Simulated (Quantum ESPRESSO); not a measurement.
**KMnAs: non-collinear starts**

The moments of KMnAs start in several directions and relax. Which textures last, and at what energy?

Program: Quantum ESPRESSO 7.5. Level of theory: LDA; plane waves with GBRV 1.5 LDA potentials, no spin-orbit coupling. Results are calculated unless marked as measured.

**1. The structure**

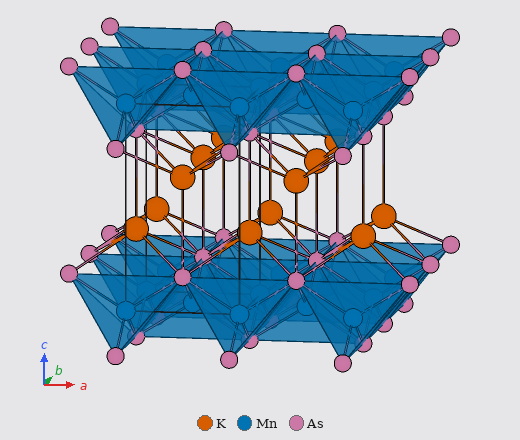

The cell as given, slightly off an axis (potassium orange, manganese blue, arsenic pink). 2×2×1 cells are drawn. Some periodic images of atoms are drawn too.

The cell comes from Materials Project 2023-11-01, a database of computed structures, and need not be the stable phase.

**2. Start 1: collinear parallel**

File pw.in:

```
&CONTROL
  calculation = 'scf'
  prefix = 'pwscf'
  outdir = './tmp'
  pseudo_dir = './pseudo'
  disk_io = 'nowf'
/
&SYSTEM
  ibrav = 0
  celldm(1) = 8
  nat = 6
  ntyp = 3
  ecutwfc = 34
  ecutrho = 238
  nbnd = 78
  occupations = 'smearing'
  smearing = 'fd'
  degauss = 0.00999582
  noncolin = .true.
  starting_magnetization(1) = 0
  starting_magnetization(2) = 0.2333
  angle1(2) = 0
  angle2(2) = 0
  starting_magnetization(3) = 0
/
&ELECTRONS
  conv_thr = 1.2d-08
  electron_maxstep = 150
  mixing_beta = 0.3
/
ATOMIC_SPECIES
K      39.0983 k_lda_v1.4.uspp.F.UPF
Mn     54.9380 mn_lda_v1.5.uspp.F.UPF
As     74.9216 as_lda_v1.uspp.F.UPF
CELL_PARAMETERS alat
   1.0327039104112    0.0000000000000    0.0000000000000
   0.0000000000000    1.0327039104112    0.0000000000000
   0.0000000000000    0.0000000000000    1.8837335668688
ATOMIC_POSITIONS crystal
K       0.5000000000    0.0000000000    0.6528580000
K       0.0000000000    0.5000000000    0.3471420000
Mn      0.5000000000    0.5000000000    0.0000000000
Mn      0.0000000000    0.0000000000    0.0000000000
As      0.5000000000    0.0000000000    0.1707350000
As      0.0000000000    0.5000000000    0.8292650000
K_POINTS automatic
4 4 3 0 0 0
```

Command:

```bash
$ OMP_NUM_THREADS=1 mpirun -n 4 pw.x -nk 4 -in pw.in > pw.out
```

The program printed:

```text
Program PWSCF v.7.5 starts

     Message from routine setup:
     using ibrav=0 with symmetry is DISCOURAGED, use correct ibrav instead

     K-points division:     npool     =       4
     Subspace diagonalization in iterative solution of the eigenvalue problem:

     bravais-lattice index     =            0
     lattice parameter (alat)  =       8.0000  a.u.
     unit-cell volume          =    1028.5871 (a.u.)^3
     number of atoms/cell      =            6
     number of atomic types    =            3
     number of electrons       =        58.00
     number of Kohn-Sham states=           78
     kinetic-energy cutoff     =      34.0000  Ry
     charge density cutoff     =     238.0000  Ry
     scf convergence threshold =      1.2E-08
     mixing beta               =       0.3000
     number of iterations used =            8  plain     mixing
     Exchange-correlation= SLA  PZ   NOGX NOGC
                           (   1   1   0   0   0   0   0)
     Noncollinear calculation without spin-orbit

     celldm(1)=   8.000000  celldm(2)=   0.000000  celldm(3)=   0.000000
     celldm(4)=   0.000000  celldm(5)=   0.000000  celldm(6)=   0.000000

     crystal axes: (cart. coord. in units of alat)
               a(1) = (   1.032704   0.000000   0.000000 )
               a(2) = (   0.000000   1.032704   0.000000 )
               a(3) = (   0.000000   0.000000   1.883734 )

     reciprocal axes: (cart. coord. in units 2 pi/alat)
               b(1) = (  0.968332  0.000000  0.000000 )
               b(2) = (  0.000000  0.968332  0.000000 )
               b(3) = (  0.000000  0.000000  0.530861 )

     PseudoPot. # 1 for K  read from file:
     k_lda_v1.4.uspp.F.UPF
     Pseudo is Ultrasoft + core correction, Zval =  9.0

     PseudoPot. # 2 for Mn read from file:
     mn_lda_v1.5.uspp.F.UPF
     Pseudo is Ultrasoft + core correction, Zval = 15.0

     PseudoPot. # 3 for As read from file:
     as_lda_v1.uspp.F.UPF
     Pseudo is Ultrasoft + core correction, Zval =  5.0

     atomic species   valence    mass     pseudopotential
     K                 9.00    39.09830     K ( 1.00)
     Mn               15.00    54.93800     Mn( 1.00)
     As                5.00    74.92160     As( 1.00)

     16 Sym. Ops., with inversion, found ( 8 have fractional translation)

   Cartesian axes

     site n.     atom                  positions (alat units)
         1        K      tau(   1) = (   0.5163520   0.0000000   1.2298105  )
         2        K      tau(   2) = (   0.0000000   0.5163520   0.6539230  )
         3        Mn     tau(   3) = (   0.5163520   0.5163520   0.0000000  )
         4        Mn     tau(   4) = (   0.0000000   0.0000000   0.0000000  )
         5        As     tau(   5) = (   0.5163520   0.0000000   0.3216193  )
         6        As     tau(   6) = (   0.0000000   0.5163520   1.5621143  )

     number of k points=    12  Fermi-Dirac smearing, width (Ry)=  0.0100
                       cart. coord. in units 2pi/alat
        k(    1) = (   0.0000000   0.0000000   0.0000000), wk =   0.0208333
        k(    2) = (   0.0000000   0.0000000   0.1769535), wk =   0.0416667
        k(    3) = (   0.0000000   0.2420829   0.0000000), wk =   0.0833333
        k(    4) = (   0.0000000   0.2420829   0.1769535), wk =   0.1666667
        k(    5) = (   0.0000000  -0.4841659   0.0000000), wk =   0.0416667
        [... 7 further k-points ...]

     Dense  grid:    63731 G-vectors     FFT dimensions: (  48,  48,  75)

     Smooth grid:    27547 G-vectors     FFT dimensions: (  32,  32,  60)

     Check: negative core charge=   -0.000010
     Generating pointlists ...
     new r_m :   0.3309 (alat units)  2.6475 (a.u.) for type    1
     new r_m :   0.2509 (alat units)  2.0075 (a.u.) for type    2
     new r_m :   0.2509 (alat units)  2.0075 (a.u.) for type    3

     Initial potential from superposition of free atoms

     starting charge      55.9939, renormalised to      58.0000

 ==============================================================================
     atom number    1 relative position :    0.5164   0.0000   1.2298
     charge :     8.344726  (integrated on a sphere of radius 0.331)
     magnetization :          0.000000    0.000000    0.009080
     magnetization/charge:    0.000000    0.000000    0.001088
     polar coord.: r, theta, phi [deg] :     0.009080    0.000000  360.000000

 ==============================================================================

 ==============================================================================
     atom number    2 relative position :    0.0000   0.5164   0.6539
     charge :     8.344726  (integrated on a sphere of radius 0.331)
     magnetization :          0.000000    0.000000    0.009080
     magnetization/charge:    0.000000    0.000000    0.001088
     polar coord.: r, theta, phi [deg] :     0.009080    0.000000  360.000000

 ==============================================================================

 ==============================================================================
     atom number    3 relative position :    0.5164   0.5164   0.0000
     charge :    13.646776  (integrated on a sphere of radius 0.251)
     magnetization :          0.000000    0.000000    3.131625
[...]
atom number    5 relative position :    0.5164   0.0000   0.3216
     charge :     2.974903  (integrated on a sphere of radius 0.251)
     magnetization :          0.000000    0.000000    0.035088
     magnetization/charge:    0.000000    0.000000    0.011795
     polar coord.: r, theta, phi [deg] :     0.035088    0.000000  360.000000

 ==============================================================================

 ==============================================================================
     atom number    6 relative position :    0.0000   0.5164   1.5621
     charge :     2.974903  (integrated on a sphere of radius 0.251)
     magnetization :          0.000000    0.000000    0.035088
     magnetization/charge:    0.000000    0.000000    0.011795
     polar coord.: r, theta, phi [deg] :     0.035088    0.000000  360.000000

 ==============================================================================
     Starting wfcs are  100 randomized atomic wfcs

     Self-consistent Calculation

     iteration #  1     ecut=    34.00 Ry     beta= 0.30
     Davidson diagonalization with overlap
     ethr =  1.00E-02,  avg # of iterations =  5.6

     total energy              =    -612.26240061 Ry
     estimated scf accuracy    <      10.19389507 Ry

     total magnetization       =    -0.00     0.00     4.55 Bohr mag/cell
     absolute magnetization    =     4.84 Bohr mag/cell

     iteration #  2     ecut=    34.00 Ry     beta= 0.30
     Davidson diagonalization with overlap
     ethr =  1.00E-02,  avg # of iterations =  4.4

     total energy              =    -613.38172033 Ry
     estimated scf accuracy    <      33.00852573 Ry

     total magnetization       =     0.00    -0.00     0.81 Bohr mag/cell
     absolute magnetization    =     0.83 Bohr mag/cell

     [... further iterations left out ...]

     iteration # 17     ecut=    34.00 Ry     beta= 0.30
     Davidson diagonalization with overlap
     ethr =  2.53E-10,  avg # of iterations =  2.8

     total energy              =    -615.94709283 Ry
     estimated scf accuracy    <       0.00000001 Ry

     total magnetization       =     0.00     0.00     7.73 Bohr mag/cell
     absolute magnetization    =     7.98 Bohr mag/cell

     iteration # 18     ecut=    34.00 Ry     beta= 0.30
     Davidson diagonalization with overlap
     ethr =  2.47E-11,  avg # of iterations =  6.1

 ==============================================================================
     atom number    1 relative position :    0.5164   0.0000   1.2298
     charge :     8.070300  (integrated on a sphere of radius 0.331)
     magnetization :         -0.000000   -0.000000    0.036084
     magnetization/charge:   -0.000000   -0.000000    0.004471
     polar coord.: r, theta, phi [deg] :     0.036084    0.000000  360.000000

 ==============================================================================

 ==============================================================================
     atom number    2 relative position :    0.0000   0.5164   0.6539
     charge :     8.070300  (integrated on a sphere of radius 0.331)
     magnetization :          0.000000    0.000000    0.036084
     magnetization/charge:    0.000000    0.000000    0.004471
     polar coord.: r, theta, phi [deg] :     0.036084    0.000000  360.000000

 ==============================================================================

 ==============================================================================
     atom number    3 relative position :    0.5164   0.5164   0.0000
     charge :    13.298329  (integrated on a sphere of radius 0.251)
     magnetization :          0.000000   -0.000000    3.469179
     magnetization/charge:    0.000000   -0.000000    0.260873
     polar coord.: r, theta, phi [deg] :     3.469179    0.000000  360.000000

 ==============================================================================

 ==============================================================================
     atom number    4 relative position :    0.0000   0.0000   0.0000
     charge :    13.298329  (integrated on a sphere of radius 0.251)
     magnetization :         -0.000000   -0.000000    3.469179
     magnetization/charge:   -0.000000   -0.000000    0.260873
     polar coord.: r, theta, phi [deg] :     3.469179    0.000000  360.000000

 ==============================================================================

 ==============================================================================
     atom number    5 relative position :    0.5164   0.0000   0.3216
     charge :     3.008321  (integrated on a sphere of radius 0.251)
     magnetization :          0.000000    0.000000   -0.042341
     magnetization/charge:    0.000000    0.000000   -0.014075
     polar coord.: r, theta, phi [deg] :     0.042341  180.000000  360.000000

 ==============================================================================

 ==============================================================================
     atom number    6 relative position :    0.0000   0.5164   1.5621
     charge :     3.008321  (integrated on a sphere of radius 0.251)
     magnetization :         -0.000000    0.000000   -0.042341
     magnetization/charge:   -0.000000    0.000000   -0.014075
     polar coord.: r, theta, phi [deg] :     0.042341  180.000000  360.000000

 ==============================================================================

     End of self-consistent calculation

     [... lines left out ...]
     the Fermi energy is     6.9131 ev

!    total energy              =    -615.94709284 Ry
     estimated scf accuracy    <          3.6E-09 Ry
     smearing contrib. (-TS)   =      -0.01962603 Ry
     internal energy E=F+TS    =    -615.92746681 Ry

     The total energy is F=E-TS. E is the sum of the following terms:
     one-electron contribution =    -470.17624769 Ry
     hartree contribution      =     249.86830075 Ry
     xc contribution           =    -132.56726218 Ry
     ewald contribution        =    -263.05225769 Ry

     total magnetization       =     0.00    -0.00     7.73 Bohr mag/cell
     absolute magnetization    =     7.98 Bohr mag/cell

     convergence has been achieved in  18 iterations

=------------------------------------------------------------------------------=
   JOB DONE.
=------------------------------------------------------------------------------=
```

Run time: 2.1 min. Hardware: 4 MPI ranks of Intel Xeon Platinum 8259CL at 2.50GHz (Skylake/Cascade Lake), shared host; peak memory 0.85 GiB.

Spin moment in the atom's sphere by atom:

```
atom  x (μB)  y (μB)  z (μB)  size
  K1    0.00    0.00    0.04  0.04
  K2    0.00    0.00    0.04  0.04
 Mn3    0.00    0.00    3.47  3.47
 Mn4    0.00    0.00    3.47  3.47
 As5    0.00    0.00   -0.04  0.04
 As6    0.00    0.00   -0.04  0.04
```

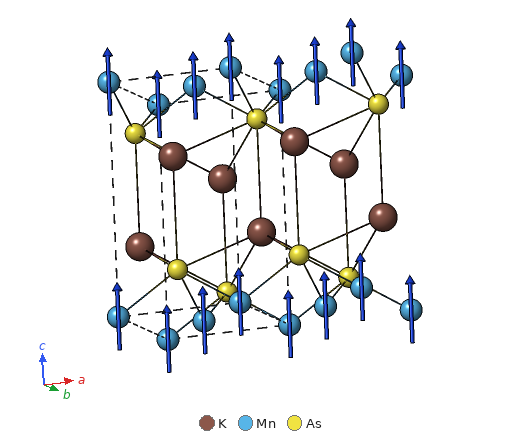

Spin moment in the atom's sphere as arrows, the longest 3.47 μB. 2×1×1 cells are drawn. Some periodic images of atoms are drawn too.

This step gave:

| Property | Result |
| --- | --- |
| smearing term TS | 0.2670 eV |
| magnetization | 0, 0, 7.726 μB |
| absolute magnetization | 7.982 μB |
| final state | ferromagnetic |

**3. Start 2: random 2**

Edit pw.in of step 2 so:

```diff
@@ -11,3 +11,3 @@
   nat = 6
-  ntyp = 3
+  ntyp = 4
   ecutwfc = 34
@@ -20,6 +20,10 @@
   starting_magnetization(1) = 0
-  starting_magnetization(2) = 0.2333
-  angle1(2) = 0
-  angle2(2) = 0
-  starting_magnetization(3) = 0
+  starting_magnetization(2) = 0.2334
+  angle1(2) = 102.295
+  angle2(2) = -159.266
+  starting_magnetization(3) = 0.2334
+  angle1(3) = 30.014
+  angle2(3) = -9.782
+  starting_magnetization(4) = 0
+  nosym = .true.
 /
@@ -32,3 +36,4 @@
 K      39.0983 k_lda_v1.4.uspp.F.UPF
-Mn     54.9380 mn_lda_v1.5.uspp.F.UPF
+Mn1    54.9380 mn_lda_v1.5.uspp.F.UPF
+Mn2    54.9380 mn_lda_v1.5.uspp.F.UPF
 As     74.9216 as_lda_v1.uspp.F.UPF
@@ -41,4 +46,4 @@
 K       0.0000000000    0.5000000000    0.3471420000
-Mn      0.5000000000    0.5000000000    0.0000000000
-Mn      0.0000000000    0.0000000000    0.0000000000
+Mn1     0.5000000000    0.5000000000    0.0000000000
+Mn2     0.0000000000    0.0000000000    0.0000000000
 As      0.5000000000    0.0000000000    0.1707350000
```

The program printed:

```text
     [... lines left out ...]
Program PWSCF v.7.5 starts
     [... lines left out ...]
     number of atoms/cell      =            6
     [... lines left out ...]
     number of electrons       =        58.00
     number of Kohn-Sham states=           78
     kinetic-energy cutoff     =      34.0000  Ry
     charge density cutoff     =     238.0000  Ry
     scf convergence threshold =      1.2E-08
     [... lines left out ...]
     Noncollinear calculation without spin-orbit
     [... lines left out ...]
     No symmetry found
     [... lines left out ...]
     number of k points=    48  Fermi-Dirac smearing, width (Ry)=  0.0100
     [... lines left out ...]
     iteration # 24     ecut=    34.00 Ry     beta= 0.30
     [... lines left out ...]
     atom number    1 relative position :    0.5164   0.0000   1.2298
     [... lines left out ...]
     magnetization :          0.000010    0.000010   -0.000014
     [... lines left out ...]
     atom number    2 relative position :    0.0000   0.5164   0.6539
     [... lines left out ...]
     magnetization :          0.000010    0.000010   -0.000014
     [... lines left out ...]
     atom number    3 relative position :    0.5164   0.5164   0.0000
     [... lines left out ...]
     magnetization :         -2.774887   -0.514697   -2.127632
     [... lines left out ...]
     atom number    4 relative position :    0.0000   0.0000   0.0000
     [... lines left out ...]
     magnetization :          2.776269    0.516300    2.124972
     [... lines left out ...]
     atom number    5 relative position :    0.5164   0.0000   0.3216
     [... lines left out ...]
     magnetization :         -0.000015   -0.000008    0.000003
     [... lines left out ...]
     atom number    6 relative position :    0.0000   0.5164   1.5621
     [... lines left out ...]
     magnetization :         -0.000015   -0.000008    0.000003
     [... lines left out ...]
     the Fermi energy is     6.9246 ev
!    total energy              =    -615.99632495 Ry
     estimated scf accuracy    <          7.0E-09 Ry
     smearing contrib. (-TS)   =      -0.00503606 Ry
     [... lines left out ...]
     total magnetization       =     0.00     0.00    -0.00 Bohr mag/cell
     absolute magnetization    =     7.89 Bohr mag/cell
     convergence has been achieved in  24 iterations
```

Run time: 8.9 min. Hardware: 4 MPI ranks; peak memory 1.1 GiB.

Spin moment in the atom's sphere by atom:

```
atom  x (μB)  y (μB)  z (μB)  size
  K1    0.00    0.00    0.00  0.00
  K2    0.00    0.00    0.00  0.00
 Mn3   -2.77   -0.51   -2.13  3.53
 Mn4    2.78    0.52    2.12  3.53
 As5    0.00    0.00    0.00  0.00
 As6    0.00    0.00    0.00  0.00
```

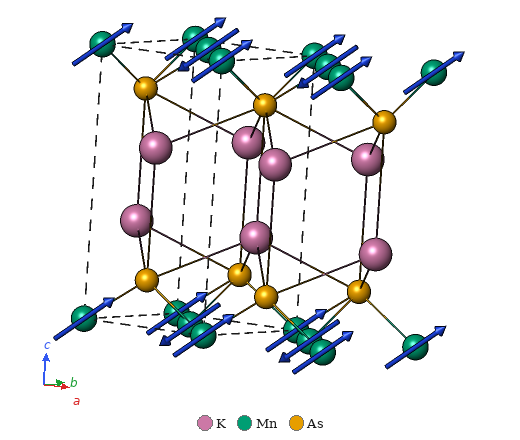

Spin moment in the atom's sphere as arrows, the longest 3.53 μB. 2×1×1 cells are drawn. Some periodic images of atoms are drawn too.

This step gave:

* smearing term TS: 0.06852 eV
* magnetization: 0.002, 0.002, -0.003 μB
* absolute magnetization: 7.888 μB
* final state: antiferromagnetic

(Continued in part 2 of 2.)

[Logs and program files are shortened in this print: banners, set-up blocks, solver, clock and traceback lines can be left out without a mark of their own.]

[Logs are printed without paths, hosts, clocks, repeated set-up lines and the standing remarks that a program may print on its own settings, such as how far it seeks lower states.]

[Hosts, paths, dates, database ids (printed as entryN), source tags and the programs' standing remarks are cut or masked in the printed files.]

[Where a cell is said to come from a database of computed structures, the database is the Materials Project.]
